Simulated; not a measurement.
# C₃H₃AlCl₂O₂: one molecule under many settings, part 2 of 2

Gaussian basis; the settings change from run to run. Earlier steps stand in the parts before.

### 7 PBE0/cc-pVDZ

Set apart from the defaults: atoms shaken by 0.08 Å, finite nuclei, D4 dispersion, high accuracy.

File in.yaml:

```yaml
crystal:
  periodic: [false, false, false]
  atoms:
    - {symbol: Cl, position_ang: [-1.176260, -2.202142, 2.144961]}
    - {symbol: Al, position_ang: [0.301596, -1.121036, 1.231644]}
    - {symbol: Cl, position_ang: [2.339909, -1.404609, 2.054227]}
    - {symbol: O, position_ang: [-0.010119, 0.695229, 1.164750]}
    - {symbol: C, position_ang: [-0.221204, 1.325718, 0.373471]}
    - {symbol: C, position_ang: [-0.219617, 0.991576, -1.094339]}
    - {symbol: C, position_ang: [-0.070501, -0.492188, -1.373902]}
    - {symbol: O, position_ang: [0.394601, -1.154777, -0.545347]}
    - {symbol: H, position_ang: [-0.478698, 2.511267, 0.444080]}
    - {symbol: H, position_ang: [-0.508811, 1.626099, -1.861624]}
    - {symbol: H, position_ang: [-0.179655, -0.554695, -2.493009]}
basis:
  gaussian: {orbitals: cc-pVDZ, nuclear_model: gaussian}
hamiltonian: {xc: {name: PBE0}, dispersion: d4}
accuracy: high
output: {forces: true}
```

Launch:

```
> dft run in.yaml --threads 4 --pin off --events-out ev --progress --plain --max-ram 11315MiB
```

The program printed, cut to the lines that bear on the results:

```text
Functional definition: PBE0
  name "PBE0"
  cite "Adamo & Barone, J. Chem. Phys. 110, 6158 (1999) doi:10.1063/1.478522"
  cite "Perdew, Burke & Ernzerhof, Phys. Rev. Lett. 77, 3865 (1996) doi:10.1103/PhysRevLett.77.3865"
  parent pbe
[...]
3249 factors; integrals over basis functions are off by at most 4.5e-9 eV
[...]
mean field -38878.45742996 eV, -1428.7569577862 hartree, gradient 1.7e-8 eV, S^2 0.000000; 0 other end points of the search recorded, 0 dependent functions left out
[...]
reference -38878.45743324 eV, -1428.7569579066 hartree; 42, 42 occupied and 97, 97 virtual orbitals, 3249 factors
Total energy: -38878.78155615 eV, -1428.7688692040 hartree
Atom 0 at    -1.176260    -2.202142     2.144961 Å, force    -0.939391    -0.449261     0.358013 eV/Å
Atom 1 at     0.301596    -1.121036     1.231644 Å, force     2.693172    -0.446094     1.010517 eV/Å
Atom 2 at     2.339909    -1.404609     2.054227 Å, force    -1.193940     0.233214    -0.508144 eV/Å
Atom 3 at    -0.010119     0.695229     1.164750 Å, force     5.805689   -18.166351    24.589178 eV/Å
Atom 4 at    -0.221204     1.325718     0.373471 Å, force    -6.490908    21.240898   -27.612810 eV/Å
Atom 5 at    -0.219617     0.991576    -1.094339 Å, force     0.133778    -5.231730     3.294343 eV/Å
Atom 6 at    -0.070501    -0.492188    -1.373902 Å, force    -3.074352    13.368866    -6.926077 eV/Å
Atom 7 at     0.394601    -1.154777    -0.545347 Å, force     3.290347    -8.369109     5.759450 eV/Å
Atom 8 at    -0.478698     2.511267     0.444080 Å, force     0.426285    -1.827593     0.756651 eV/Å
Atom 9 at    -0.508811     1.626099    -1.861624 Å, force    -0.774421     1.581655    -1.319482 eV/Å
Atom 10 at    -0.179655    -0.554695    -2.493009 Å, force     0.123741    -1.934495     0.598360 eV/Å
Dipole moment:    -0.427225     0.433825    -0.567348 e Å
```

Wall time 12 s (4 threads of Arm Neoverse V1, shared host); peak memory 0.84 GiB.

Largest force 35.437 eV/Å, dipole 4.00 D.

### 8 PBE0-DH/def2-SVP

Options: the search for lower states set to off.

File in.yaml:

```yaml
crystal:
  periodic: [false, false, false]
  atoms:
    - {symbol: Cl, position_ang: [-1.229803, -2.160572, 2.161341]}
    - {symbol: Al, position_ang: [0.336251, -1.110379, 1.249011]}
    - {symbol: Cl, position_ang: [2.296041, -1.451649, 1.903659]}
    - {symbol: O, position_ang: [-0.021603, 0.666901, 1.273616]}
    - {symbol: C, position_ang: [-0.259324, 1.383035, 0.253182]}
    - {symbol: C, position_ang: [-0.277913, 0.936530, -1.061135]}
    - {symbol: C, position_ang: [-0.022320, -0.389979, -1.380803]}
    - {symbol: O, position_ang: [0.243015, -1.312308, -0.550411]}
    - {symbol: H, position_ang: [-0.462383, 2.437798, 0.456407]}
    - {symbol: H, position_ang: [-0.493032, 1.638271, -1.853799]}
    - {symbol: H, position_ang: [-0.043527, -0.694647, -2.430468]}
basis:
  gaussian: {orbitals: def2-SVP}
hamiltonian: {xc: {name: PBE0-DH}}
scf: {lower_state_search: off}
```

Same command.

The program printed, cut to the lines that bear on the results:

```text
Functional definition: PBE0-DH
  name "PBE0-DH"
  cite "Brémond & Adamo, J. Chem. Phys. 135, 024106 (2011) doi:10.1063/1.3604569"
  cite "Perdew, Burke & Ernzerhof, Phys. Rev. Lett. 77, 3865 (1996) doi:10.1103/PhysRevLett.77.3865"
[...]
1321 factors; integrals over basis functions are off by at most 1.4e-3 eV
[...]
mean field -38860.59007259 eV, -1428.1003445137 hartree, gradient 2.7e-6 eV, S^2 0.000000; 0 other end points of the search recorded, 0 dependent functions left out
20 core orbitals not correlated: weight in the atoms' cores, before any rotation towards them, 1.000 or more for the frozen orbitals, at most 0.000 for the correlated occupied ones
reference -38860.59009359 eV, -1428.1003452853 hartree; 22, 22 occupied and 97, 97 virtual orbitals, 1321 factors
second order -35.77846095 eV of doubles, -0.00000000 eV of singles
Total energy: -38865.06240121 eV, -1428.2646995589 hartree
Checks for a lower state left out: stability, starts, cluster_reference, orbital_swaps, neighbouring_geometries, increment
```

Run time: 1.8 s. Hardware: 4 threads of Arm Neoverse V1, shared host; peak memory 0.33 GiB.

### 9 SPW92/aug-cc-pVDZ

Set apart from the defaults: a point charge of -1.00 e beside it.

in.yaml, as its differences from that of step 8:

```diff
@@ -15,4 +15,4 @@
 basis:
-  gaussian: {orbitals: def2-SVP}
-hamiltonian: {xc: {name: PBE0-DH}}
-scf: {lower_state_search: off}
+  gaussian: {orbitals: aug-cc-pVDZ, point_charges: [{charge: -1.00, position_ang: [6.795, -0.317, -0.973]}]}
+hamiltonian: {xc: {name: SPW92}}
+output: {forces: true}
```

The command is unchanged.

The program printed, cut to the lines that bear on the results:

```text
Functional definition: SPW92
  name "SPW92"
  cite "Dirac, Proc. Camb. Phil. Soc. 26, 376 (1930) doi:10.1017/S0305004100016108"
  cite "Slater, Phys. Rev. 81, 385 (1951) doi:10.1103/PhysRev.81.385"
  cite "Perdew & Wang, Phys. Rev. B 45, 13244 (1992) doi:10.1103/PhysRevB.45.13244"
[...]
2180 factors; their error is unknown
[...]
mean field -38735.66886111 eV, -1423.5095746665 hartree, gradient 2.0e-5 eV, S^2 0.000000; 0 other end points of the search recorded, 0 dependent functions left out
[...]
reference -38735.66895273 eV, -1423.5095780332 hartree; 42, 42 occupied and 181, 181 virtual orbitals, 2180 factors
Total energy: -38735.66895273 eV, -1423.5095780332 hartree
Atom 0 at    -1.229803    -2.160572     2.161341 Å, force    -0.427062    -0.194521     0.160950 eV/Å
Atom 1 at     0.336251    -1.110379     1.249011 Å, force     0.595933    -0.098223     0.134771 eV/Å
Atom 2 at     2.296041    -1.451649     1.903659 Å, force     0.044256    -0.019537     0.060704 eV/Å
Atom 3 at    -0.021603     0.666901     1.273616 Å, force    -0.052395    -0.011064     0.510854 eV/Å
Atom 4 at    -0.259324     1.383035     0.253182 Å, force     0.021177    -0.135481    -0.361483 eV/Å
Atom 5 at    -0.277913     0.936530    -1.061135 Å, force     0.027571    -0.221152     0.350069 eV/Å
Atom 6 at    -0.022320    -0.389979    -1.380803 Å, force    -0.000822     0.222975     0.100273 eV/Å
Atom 7 at     0.243015    -1.312308    -0.550411 Å, force    -0.023620    -0.426249     0.034973 eV/Å
Atom 8 at    -0.462383     2.437798     0.456407 Å, force    -0.097993     0.609700     0.114975 eV/Å
Atom 9 at    -0.493032     1.638271    -1.853799 Å, force    -0.095030     0.421204    -0.473840 eV/Å
Atom 10 at    -0.043527    -0.694647    -2.430468 Å, force     0.017275    -0.173703    -0.594393 eV/Å
Dipole moment:     0.001273     0.813315    -0.973777 e Å
```

Run time: 3.2 s. Hardware: 4 threads of Arm Neoverse V1, shared host; peak memory 0.43 GiB.

Largest force 0.641 eV/Å, dipole 6.09 D.

### 10 SVWN5/def2-TZVPD

Set apart from the defaults: unrestricted orbitals, coordinates scaled by 1.25.

File in.yaml:

```yaml
crystal:
  periodic: [false, false, false]
  atoms:
    - {symbol: Cl, position_ang: [-1.537254, -2.700715, 2.701676]}
    - {symbol: Al, position_ang: [0.420314, -1.387974, 1.561264]}
    - {symbol: Cl, position_ang: [2.870052, -1.814561, 2.379574]}
    - {symbol: O, position_ang: [-0.027004, 0.833626, 1.592020]}
    - {symbol: C, position_ang: [-0.324156, 1.728793, 0.316477]}
    - {symbol: C, position_ang: [-0.347392, 1.170663, -1.326419]}
    - {symbol: C, position_ang: [-0.027900, -0.487473, -1.726004]}
    - {symbol: O, position_ang: [0.303769, -1.640385, -0.688014]}
    - {symbol: H, position_ang: [-0.577979, 3.047247, 0.570509]}
    - {symbol: H, position_ang: [-0.616291, 2.047838, -2.317248]}
    - {symbol: H, position_ang: [-0.054409, -0.868309, -3.038086]}
basis:
  gaussian: {orbitals: def2-TZVPD}
magnetization: {spin_polarized: true, initial_magnetization: 0}
hamiltonian: {xc: {name: SVWN5}}
output: {forces: true}
```

The command is unchanged.

The program printed, cut to the lines that bear on the results:

```text
Functional definition: SVWN5
  name "SVWN5"
  cite "Dirac, Proc. Camb. Phil. Soc. 26, 376 (1930) doi:10.1017/S0305004100016108"
  cite "Slater, Phys. Rev. 81, 385 (1951) doi:10.1103/PhysRev.81.385"
  cite "Vosko, Wilk & Nusair, Can. J. Phys. 58, 1200 (1980) doi:10.1139/p80-159"
[...]
1867 factors; their error is unknown
[...]
mean field -38726.52306154 eV, -1423.1734727313 hartree, gradient 1.9e-5 eV, S^2 0.000000; 3 other end points of the search recorded, 0 dependent functions left out
[...]
reference -38726.52314182 eV, -1423.1734756816 hartree; 42, 42 occupied and 311, 311 virtual orbitals, 1867 factors
Total energy: -38726.52314182 eV, -1423.1734756816 hartree
Atom 0 at    -1.537254    -2.700715     2.701676 Å, force     2.345474     1.570666    -1.363997 eV/Å
Atom 1 at     0.420314    -1.387974     1.561264 Å, force    -0.184558     0.598261    -0.675908 eV/Å
Atom 2 at     2.870052    -1.814561     2.379574 Å, force    -2.937607     0.511094    -0.980800 eV/Å
Atom 3 at    -0.027004     0.833626     1.592020 Å, force    -0.991609     2.249274    -5.877304 eV/Å
Atom 4 at    -0.324156     1.728793     0.316477 Å, force     0.620906    -2.836608     0.272627 eV/Å
Atom 5 at    -0.347392     1.170663    -1.326419 Å, force     0.499764    -1.562064     1.767401 eV/Å
Atom 6 at    -0.027900    -0.487473    -1.726004 Å, force     0.239981     0.021807     2.906476 eV/Å
Atom 7 at     0.303769    -1.640385    -0.688014 Å, force    -1.426514     5.499694    -2.881651 eV/Å
Atom 8 at    -0.577979     3.047247     0.570509 Å, force     0.833180    -4.251499    -0.651186 eV/Å
Atom 9 at    -0.616291     2.047838    -2.317248 Å, force     0.879052    -2.864919     3.236265 eV/Å
Atom 10 at    -0.054409    -0.868309    -3.038086 Å, force     0.121930     1.064293     4.248078 eV/Å
Dipole moment:    -0.333950     1.129720    -1.274280 e Å
```

Wall time 15 s (4 threads of Arm Neoverse V1, shared host); peak memory 1 GiB.

Largest force 6.371 eV/Å, dipole 8.34 D, ⟨S²⟩ 0.000.

### 11 All runs side by side

| level | charge | multiplicity | geometry | functions | energy (eV) | time |
| --- | --- | --- | --- | --- | --- | --- |
| B97M-V/x2c-TZVPPall | 0 | 1 | relaxed | 323 | -38989.973 | 23 s |
| PBE0-DH/STO-3G | 0 | 1 | shaken | 55 | -38430.790 | 1.2 s |
| PBE/cc-pVTZ-DK | 0 | 1 | relaxed | 294 | -38977.926 | 24 s |
| HSE06/6-31G* | 0 | 1 | shaken | 138 | -38867.842 | 2.5 s |
| r2SCANh/6-31++G** | 0 | 3 | relaxed | 182 | -38974.359 | 22 s |
| PBE0/cc-pVDZ | 0 | 1 | shaken | 139 | -38878.782 | 12 s |
| PBE0-DH/def2-SVP | 0 | 1 | relaxed | 139 | -38865.062 | 1.8 s |
| SPW92/aug-cc-pVDZ | 0 | 1 | relaxed, point charge | 223 | -38735.669 | 3.2 s |
| SVWN5/def2-TZVPD | 0 | 1 | scaled | 353 | -38726.523 | 15 s |

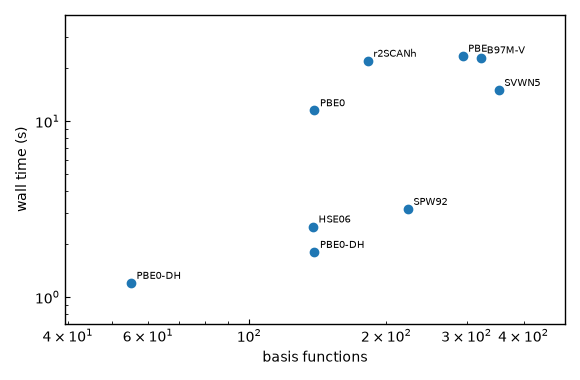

Wall time against the number of basis functions (shared host).

### 12 Outcome

This closing draws on all 2 parts.

| quantity | value |
| --- | --- |
| runs | 9 |
| quickest | PBE0-DH/STO-3G, 1.2 s |
| slowest | PBE/cc-pVTZ-DK, 24 s |
| spread of total energies, same state and geometry | 124.9 eV |

In words: Run time spans a factor of 20, from PBE0-DH/STO-3G to PBE/cc-pVTZ-DK. The jobs differ in tasks and options as well as level. The totals spread over 125 eV; they can't be compared across methods or bases. Some of these runs are scalar-relativistic and others not, which shifts the totals of all-electron atoms past neon by several eV an atom and more; core potentials, where a basis has them, take the core out of the total altogether. At the PBE0-D4/def2-TZVP geometry and in the same state, the sound runs without point charges leave forces up to 0.25 eV/Å (B97M-V/x2c-TZVPPall), against 35.4 eV/Å where the atoms were moved.
